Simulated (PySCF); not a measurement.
**AgF (SMILES [F][Ag]) at SVWN5/def2-TZVP (core potential)**

Aim: the vertical singlet–triplet gap of AgF at SVWN5/def2-TZVP (core potential), from 2 runs. 

The results are computed with PySCF 2.14.0.

2 further runs of the same task are left out: 2 set aside as unsound or not needed. Runs told in other sessions of the task aren't counted.

**1. The system as given**

The species is AgF (2 atoms), meant as a singlet with charge 0. SMILES: `[F][Ag]`. The coordinates come from a PBE0-D4/def2-TZVP relaxation.

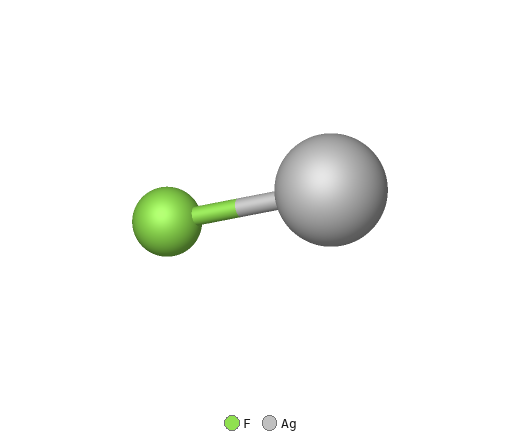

Viewed from a chosen angle; fluorine green, silver light grey.

**2. The energy at SVWN5/def2-TZVP (core potential)**

run.py reads:

```python
# [F][Ag]
from pyscf import gto, dft

system = gto.M(
    atom='F 0.860000 -0.334300 0.425600; Ag -0.830500 0.274100 -0.421500',
    verbose=3,
    spin=0,
    charge=0,
    ecp={'Ag': 'def2-svp'},
    max_memory=1860,
    basis='def2-tzvp',
)

myscf = dft.RKS(system, xc='svwn')
myscf.conv_tol = 1e-10
myscf.grids.level = 5
myscf.kernel()
if not myscf.converged:
    myscf = myscf.newton().run(myscf.mo_coeff, myscf.mo_occ)

etot = myscf.e_tot
print('E(%s) = %.9f' % ('SVWN5', etot))
```

The run is started by

```bash
$ OMP_NUM_THREADS=1 python run.py
```

The program printed:

```text
converged SCF energy = -245.973377948863
E(SVWN5) = -245.973377949
```

It took 3.6 s on 1 thread of Arm Neoverse V2, shared host; peak memory 0.22 GiB.

**3. The triplet**

geometry.xyz reads:

```xyz
2
AgF
F      0.860000    -0.334300     0.425600
Ag    -0.830500     0.274100    -0.421500
```

run.py reads:

```python
from pyscf import gto, dft

molecule = gto.M(
    atom='geometry.xyz',
    basis='def2-tzvp',
    ecp={'Ag': 'def2-svp'},
    spin=2,
    verbose=4,
    max_memory=1860,
)

mf = dft.UKS(molecule, xc='svwn')
mf.grids.level = 5
mf.conv_tol = 1e-10
mf.kernel()
if not mf.converged:
    mf = mf.newton().run(mf.mo_coeff, mf.mo_occ)

e_final = mf.e_tot
print('Final energy', e_final)
```

The run is started by

```bash
$ OMP_NUM_THREADS=1 python run.py
```

The program printed:

```text
PySCF version 2.14.0

[INPUT] num. atoms = 2
[INPUT] num. electrons = 28
[INPUT] charge = 0
[INPUT] spin (= nelec alpha-beta = 2S) = 2
[INPUT] symmetry False subgroup None
[INPUT] Mole.unit = angstrom
[INPUT] Symbol           X                Y                Z      unit          X                Y                Z       unit  Magmom
[INPUT]  1 F      0.860000000000  -0.334300000000   0.425600000000 AA    1.625164467126  -0.631735443442   0.804267438615 Bohr   0.0
[INPUT]  2 Ag    -0.830500000000   0.274100000000  -0.421500000000 AA   -1.569417546451   0.517973930743  -0.796519561504 Bohr   0.0

nuclear repulsion = 45.5559556734366
number of shells = 25
number of NR pGTOs = 111
number of NR cGTOs = 71
basis = def2-tzvp
ecp = {'Ag': 'def2-svp'}

******** <class 'pyscf.dft.uks.UKS'> ********
method = UKS
initial guess = minao
damping factor = 0
level_shift factor = 0
DIIS = <class 'pyscf.scf.diis.CDIIS'>
diis_start_cycle = 1
diis_space = 8
diis_damp = 0
SCF conv_tol = 1e-10
SCF conv_tol_grad = None
SCF max_cycles = 50
direct_scf = True
direct_scf_tol = 1e-13
number electrons alpha = 15  beta = 13
XC library pyscf.dft.libxc version 7.0.0
    S. Lehtola, C. Steigemann, M. J.T. Oliveira, and M. A.L. Marques.,  SoftwareX 7, 1–5 (2018)
XC functionals = svwn
    P. A. M. Dirac.,  Math. Proc. Cambridge Philos. Soc. 26, 376 (1930)
    F. Bloch.,  Z. Phys. 57, 545 (1929)
    S. H. Vosko, L. Wilk, and M. Nusair.,  Can. J. Phys. 58, 1200 (1980)
radial grids:
    Treutler-Ahlrichs [JCP 102, 346 (1995); DOI:10.1063/1.469408] (M4) radial grids

becke partition: Becke, JCP 88, 2547 (1988); DOI:10.1063/1.454033
pruning grids: <function nwchem_prune>
grids dens level: 5
symmetrized grids: False
atomic radii adjust function: <function treutler_atomic_radii_adjust>
small_rho_cutoff = 0
Set gradient conv threshold to 1e-05
tot grids = 92072
init E= -235.328401033761
[... the frontier-level lines of each cycle are left out ...]



cycle= 1 E= -243.997247361064  delta_E= -8.67  |g|= 2.47  |ddm|=  4.1


cycle= 2 E= -224.2148616984  delta_E= 19.8  |g|= 4.98  |ddm|= 7.95


cycle= 3 E= -245.069239152477  delta_E= -20.9  |g|= 1.36  |ddm|=  7.6


cycle= 4 E= -245.119384060203  delta_E= -0.0501  |g|= 1.49  |ddm|=    2


cycle= 5 E= -245.714365046419  delta_E= -0.595  |g|= 0.587  |ddm|= 0.981


cycle= 6 E= -245.875599887638  delta_E= -0.161  |g|= 0.0821  |ddm|= 0.539


cycle= 7 E= -245.877733979967  delta_E= -0.00213  |g|= 0.0123  |ddm|= 0.0535


cycle= 8 E= -245.877758403144  delta_E= -2.44e-05  |g|= 0.0092  |ddm|= 0.0174


cycle= 9 E= -245.877789713951  delta_E= -3.13e-05  |g|= 0.00138  |ddm|= 0.00758


cycle= 10 E= -245.877790078786  delta_E= -3.65e-07  |g|= 0.00053  |ddm|= 0.000813


cycle= 11 E= -245.877790197963  delta_E= -1.19e-07  |g|= 6.07e-05  |ddm|= 0.000321


cycle= 12 E= -245.877790199509  delta_E= -1.55e-09  |g|= 9.19e-06  |ddm|= 5.53e-05


cycle= 13 E= -245.877790199526  delta_E= -1.69e-11  |g|= 6.18e-06  |ddm|= 2.85e-05


Extra cycle  E= -245.877790199463  delta_E= 6.33e-11  |g|= 1.45e-05  |ddm|= 2.56e-05
converged SCF energy = -245.877790199463  <S^2> = 2.0013234  2S+1 = 3.0008822
Final energy -245.87779019946296
```

Run time: 6 s. Hardware: 1 thread of Arm Neoverse V2, shared host; peak memory 0.22 GiB.

**4. Summary of results**

At SVWN5/def2-TZVP (core potential):

```
                                        quantity          value
                           singlet: total energy  -245.97338 Eh
                          singlet: dipole moment         5.08 D
                            singlet: HOMO energy       -6.84 eV
                            singlet: LUMO energy       -4.52 eV
                          singlet: HOMO–LUMO gap        2.33 eV
                           triplet: total energy  -245.87779 Eh
                          triplet: dipole moment         1.61 D
     triplet: HOMO energy (highest over α and β)       -5.34 eV
                                   triplet: ⟨S²⟩          2.001
vertical energy of the triplet above the singlet       2.601 eV
```

In words: At this shape the triplet lies 2.60 eV (251 kJ/mol) above the singlet.
